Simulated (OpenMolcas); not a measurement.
# Nd³⁺ among point charges: CASSCF levels and susceptibility

How does a field of 2 point charges split the states of Nd³⁺, and what χT follows?

The numbers are computed with OpenMolcas 26.06 (state-averaged CASSCF, spin-orbit coupling by RASSI with atomic mean-field integrals), except any that are marked as measured or tabulated.

## (1) The system

- Species: Nd³⁺ (neodymium, Z = 60, 57 electrons)
- Basis: ANO-RCC-VDZP [7s6p4d2f1g], 68 functions
- Scalar Hamiltonian: DKH2, point nucleus
- Inactive shells: 1s 2s 2p 3s 3p 3d 4s 4p 4d 5s 5p
- Active space: 3 electrons in 7 orbitals (4f)
- Some configurations of this space: 4f³
- Orbitals: optimised for the highest spin of each parity, averaged over all roots

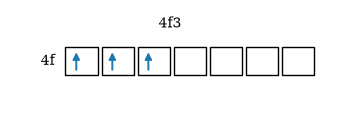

Occupation of the outer shells (arrows by Hund's rule).

The ion sits among 2 point charges of -2 e arranged as a linear pair (D∞h), 2.92 Å from the ion.

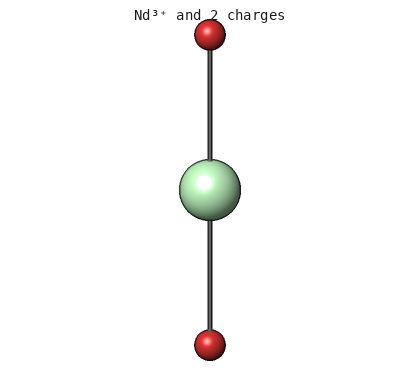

The ion and the point charges (red).

The work runs as a chain of OpenMolcas steps in one folder; each step below is one input file. Labels, J, g values, rates, χT and fits are worked out afterwards by a script from the matrices that RASSI stores. The input lists half of the charges; inversion (Group=XYZ) makes the rest.

## (2) GATEWAY and SEWARD: basis and integrals

a.inp

```
&GATEWAY
Coord
1

Nd 0.0 0.0 0.0
Basis=ANO-RCC-VDZP
Group=XYZ
NoMove
AngMom=0.0 0.0 0.0
AMFI
XField
1 Angstrom 0
0.000000 0.000000 2.920000 -2.000000
&SEWARD
```

On the command line:

```sh
$ OMP_NUM_THREADS=1 MOLCAS_MEM=2252 MOLCAS_PROJECT=a pymolcas a.inp > a.log
```

Log:

```text
Basis set label: ND.ANO-RCC...7S6P4D2F1G.

      Electronic valence basis set:
      ------------------
      Associated Effective Charge  60.000000 au
      Associated Actual Charge     60.000000 au
      Nuclear Model: Point charge

      Shell  nPrim  nBasis  Cartesian Spherical Contaminant
         s      25       7        X
         p      22       6        X
         d      15       4                 X
         f      11       2                 X
         g       4       1                 X
                  Relativistic Douglas-Kroll-Hess integrals:
                    - DKH order of Hamiltonian: 2
                    - DKH order of Properties : 0
                  Atomic mean-field integrals
```

## (3) CASSCF: quartets of odd parity, 35 roots

a.inp

```
&RASSCF
FileOrb=start.orb
Symmetry=2
Spin=4
nActEl=3 0 0
Inactive=15 12
Ras2=0 7
CIRoot=35 35 1
SDav=35
CIMx=300
Iter=120 100
PrWF=0.3
OrbListing=Nothing
MaxOrb=0
>>> COPY $Project.JobIph JOB001
```

start.orb holds the contracted functions of the basis, ordered by shell, or the orbitals of the step before.

Log:

```text
Wave function specifications:
      -----------------------------

      Number of closed shell electrons          54
      Number of electrons in active shells       3
      Max number of holes in RAS1 space          0
      Max nr of electrons in RAS3 space          0
      Number of inactive orbitals               27
      Number of active orbitals                  7
      Number of secondary orbitals              34
      Spin quantum number                      1.5
      State symmetry                             2
Orbital specifications:
      -----------------------

      Symmetry species                           1   2
                                                ag  au
      Frozen orbitals                            0   0
      Inactive orbitals                         15  12
      Active orbitals                            0   7
      RAS1 orbitals                              0   0
      RAS2 orbitals                              0   7
      RAS3 orbitals                              0   0
      Secondary orbitals                        21  13
      Deleted orbitals                           0   0
      Number of basis functions                 36  32
      Number of CSFs                            35
      Number of root(s) required                35
      Iter CI   SX   CI       RASSCF       Energy    max ROT     max BLB   max BLB  Level Ln srch  Step   QN
          iter iter root      energy       change     param      element    value   shift minimum  type update
 Nr of preliminary CI iterations:   1
      Total energies have been shifted. Add                -9000.00 au
        1   1    7    0  -616.75373236    0.00E+00  -9.15E-02   12  25 2 -2.29E-01*  0.17   0.00    SX    NO
        2   1    7    0  -616.83673028   -8.30E-02* -4.40E-02   12  25 1  7.21E-02*  0.44   0.00    SX    NO
        3   1    6    0  -616.84667122   -9.94E-03* -1.18E-02   10  23 1 -2.20E-02*  0.35   0.00    SX    NO
        4   1    6    0  -616.84766931   -9.98E-04* -5.17E-03   11  24 1  8.18E-03*  0.38   0.00    SX    NO
        5   1    6    0  -616.84780001   -1.31E-04* -1.15E-03   14  27 1 -2.91E-03*  0.37   0.76    QN   YES
        6   1    5    0  -616.84781833   -1.83E-05* -1.48E-04   12  22 2  5.32E-04*  0.38   1.04    QN   YES
        7   1    4    0  -616.84781865   -3.15E-07* -8.96E-05   12  16 2  1.50E-04*  0.38   1.34    QN   YES
        8   1    4    0  -616.84781868   -3.43E-08*  3.59E-05   12  16 2  3.07E-05   0.38   1.00    QN   YES
        9   1    3    0  -616.84781868   -1.45E-09   8.07E-06   12  22 2 -1.05E-05   0.38   0.98    QN   YES
      Convergence after  9 iterations
       10   1    3    0  -616.84781868   -2.40E-10   8.07E-06   12  16 2  2.72E-06   0.38   0.98    QN   YES
      Natural orbitals and occupation numbers for root  1
      sym 2:   0.500000   0.500000   0.500000  -0.000000   0.500000   0.500000   0.500000
      Natural orbitals and occupation numbers for root  2
      sym 2:   0.500000   0.500000   0.500000   0.000000   0.500000   0.500000   0.500000
      Natural orbitals and occupation numbers for root  3
      sym 2:  -0.000000   0.500000   0.500000   1.000000  -0.000000   0.500000   0.500000
::    RASSCF root number  1 Total energy:  -9616.91662764
::    RASSCF root number  2 Total energy:  -9616.91662764
::    RASSCF root number  3 Total energy:  -9616.91521990
::    RASSCF root number  4 Total energy:  -9616.91521990
::    RASSCF root number  5 Total energy:  -9616.91455365
::    RASSCF root number  6 Total energy:  -9616.91455365
::    RASSCF root number  7 Total energy:  -9616.91412808
::    RASSCF root number  8 Total energy:  -9616.91412808
::    RASSCF root number  9 Total energy:  -9616.91379209
::    RASSCF root number 10 Total energy:  -9616.91379209
::    RASSCF root number 11 Total energy:  -9616.91355277
::    RASSCF root number 12 Total energy:  -9616.91355277
::    RASSCF root number 13 Total energy:  -9616.91346392
::    RASSCF root number 14 Total energy:  -9616.85032356
::    RASSCF root number 15 Total energy:  -9616.84968566
::    RASSCF root number 16 Total energy:  -9616.84968566
::    RASSCF root number 17 Total energy:  -9616.84820425
::    RASSCF root number 18 Total energy:  -9616.84820425
::    RASSCF root number 19 Total energy:  -9616.84810851
::    RASSCF root number 20 Total energy:  -9616.84569014
::    RASSCF root number 21 Total energy:  -9616.84569014
::    RASSCF root number 22 Total energy:  -9616.80979283
::    RASSCF root number 23 Total energy:  -9616.80979283
::    RASSCF root number 24 Total energy:  -9616.80974391
::    RASSCF root number 25 Total energy:  -9616.80969889
::    RASSCF root number 26 Total energy:  -9616.80969889
::    RASSCF root number 27 Total energy:  -9616.80921260
::    RASSCF root number 28 Total energy:  -9616.80921260
::    RASSCF root number 29 Total energy:  -9616.80910422
::    RASSCF root number 30 Total energy:  -9616.80910422
```

## (4) Reference wave functions, doublets of odd parity, 112 roots

a.inp

```
&RASSCF
FileOrb=start.orb
Symmetry=2
Spin=2
nActEl=3 0 0
Inactive=15 12
Ras2=0 7
CIRoot=112 112 1
SDav=112
CIMx=300
Iter=120 100
PrWF=0.3
OrbListing=Nothing
MaxOrb=0
CIOnly
>>> COPY $Project.JobIph JOB002
```

Log:

```text
Wave function specifications:
      -----------------------------

      Number of closed shell electrons          54
      Number of electrons in active shells       3
      Max number of holes in RAS1 space          0
      Max nr of electrons in RAS3 space          0
      Number of inactive orbitals               27
      Number of active orbitals                  7
      Number of secondary orbitals              34
      Spin quantum number                      0.5
      State symmetry                             2
Orbital specifications:
      -----------------------

      Symmetry species                           1   2
                                                ag  au
      Frozen orbitals                            0   0
      Inactive orbitals                         15  12
      Active orbitals                            0   7
      RAS1 orbitals                              0   0
      RAS2 orbitals                              0   7
      RAS3 orbitals                              0   0
      Secondary orbitals                        21  13
      Deleted orbitals                           0   0
      Number of basis functions                 36  32
      Number of CSFs                           112
      Number of root(s) required               112
      Iter CI   SX   CI       RASSCF       Energy    max ROT     max BLB   max BLB  Level Ln srch  Step   QN
          iter iter root      energy       change     param      element    value   shift minimum  type update
 Nr of preliminary CI iterations:   1
        1   1    0    0 -9616.74700554    0.00E+00   0.00E+00   16  29 2 -6.91E-03*  0.00   0.00    SX    NO
      Natural orbitals and occupation numbers for root  1
      sym 2:   0.358956   0.466828   0.445997   0.456437   0.358956   0.466828   0.445997
      Natural orbitals and occupation numbers for root  2
      sym 2:   0.375560   0.467970   0.465303   0.371695   0.417368   0.468355   0.433749
      Natural orbitals and occupation numbers for root  3
      sym 2:   0.371695   0.468355   0.465303   0.375560   0.417368   0.467970   0.433749
::    RASSCF root number  1 Total energy:  -9616.84928643
::    RASSCF root number  2 Total energy:  -9616.84925259
::    RASSCF root number  3 Total energy:  -9616.84925259
::    RASSCF root number  4 Total energy:  -9616.84914010
::    RASSCF root number  5 Total energy:  -9616.84914010
::    RASSCF root number  6 Total energy:  -9616.84895014
::    RASSCF root number  7 Total energy:  -9616.84895014
::    RASSCF root number  8 Total energy:  -9616.84875417
::    RASSCF root number  9 Total energy:  -9616.84875417
::    RASSCF root number 10 Total energy:  -9616.84870264
::    RASSCF root number 11 Total energy:  -9616.84870264
::    RASSCF root number 12 Total energy:  -9616.82899519
::    RASSCF root number 13 Total energy:  -9616.82873927
::    RASSCF root number 14 Total energy:  -9616.82873927
::    RASSCF root number 15 Total energy:  -9616.82794129
::    RASSCF root number 16 Total energy:  -9616.82794129
::    RASSCF root number 17 Total energy:  -9616.82659123
::    RASSCF root number 18 Total energy:  -9616.82659123
::    RASSCF root number 19 Total energy:  -9616.82472907
::    RASSCF root number 20 Total energy:  -9616.82472907
::    RASSCF root number 21 Total energy:  -9616.82155858
::    RASSCF root number 22 Total energy:  -9616.82155858
::    RASSCF root number 23 Total energy:  -9616.81874996
::    RASSCF root number 24 Total energy:  -9616.81874996
::    RASSCF root number 25 Total energy:  -9616.81656989
::    RASSCF root number 26 Total energy:  -9616.81656989
::    RASSCF root number 27 Total energy:  -9616.81488671
::    RASSCF root number 28 Total energy:  -9616.81488671
::    RASSCF root number 29 Total energy:  -9616.81365594
::    RASSCF root number 30 Total energy:  -9616.81365594
```

CIOnly: the orbitals of an earlier block are kept, and only the CI is solved.

(Part 1 of 2 ends here.)

Cost: the OpenMolcas run behind this needed 47 s on one thread of Arm Neoverse N1. The host was shared with other jobs, which can slow a run.
